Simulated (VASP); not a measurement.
# Counting the atoms in a cell of InTe

InTe in the cubic space group Fm3̄m; a = 6.294 Å. The picture shows the structure after relaxing cell and atoms with PBE in VASP.

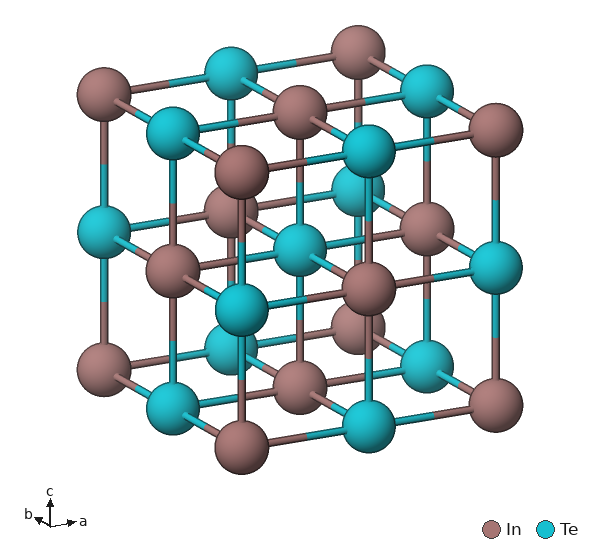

An atom on a face belongs half to this cell, one on an edge a quarter and one at a corner an eighth, since the neighbouring cells share it. That gives:

```
element        place  drawn  share of each  atoms
     In  at a corner      8            1/8      1
     In    on a face      6            1/2      3
     Te   on an edge     12            1/4      3
     Te       inside      1              1      1
```

So the cell holds 4 In and 4 Te, which is four formula units of InTe.

Its volume is 249.38 Å³ and the atoms in it weigh 969.67 u, so the density is 969.67 × 1.6605 / 249.38 = 6.46 g/cm³.

Cost of the run (VASP, cell relaxation, PBE, InTe, 2 atoms, k-mesh 8×8×8, cutoff 450 eV): 31 s of wall time on 2 MPI ranks of AMD EPYC 7R43 (Zen 3), shared host.
